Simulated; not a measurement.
# Which axis? Three views of BiTe

BiTe, orthorhombic, space group Immm (No. 71), with a = 4.026 Å, b = 4.984 Å and c = 6.386 Å. The picture shows the structure after relaxing cell and atoms with PBEsol.

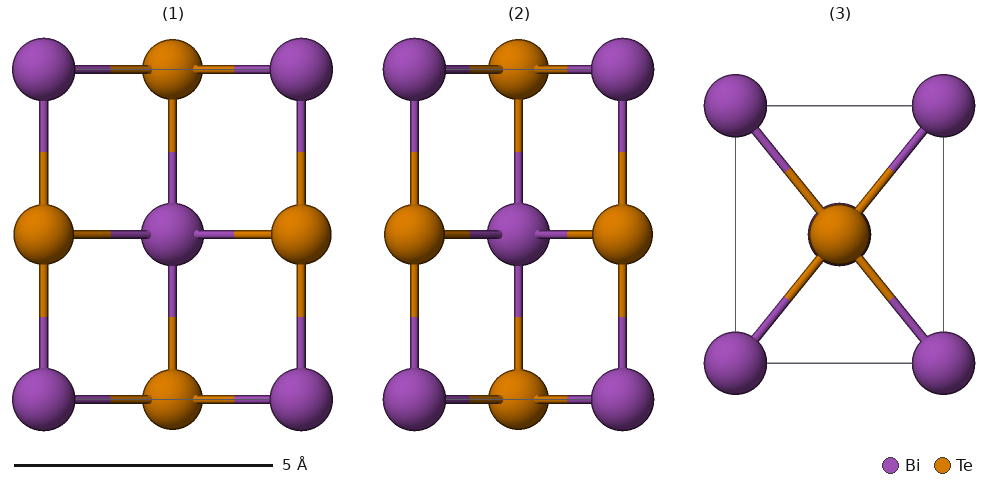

## Exercises

1. Panel (1) looks down which axis?
2. Panel (2) looks down which axis?
3. Panel (3) looks down which axis?

## Answers

1. Down a: its outline is spanned by b and c (4.98 by 6.39 Å), which the scale bar confirms.
2. Down b: its outline is spanned by a and c (4.03 by 6.39 Å), which the scale bar confirms.
3. Down c: its outline is spanned by a and b (4.03 by 4.98 Å), which the scale bar confirms.

Atoms that lie behind one another merge in such a view: the 15 balls drawn show at 9 places down a, 9 places down b and 5 places down c.

Run time: 3.9 min on 4 threads of Arm Neoverse V1, shared host (cell relaxation, PBEsol, BiTe, 4 atoms, k-mesh 10×8×10, cutoff 420 eV).
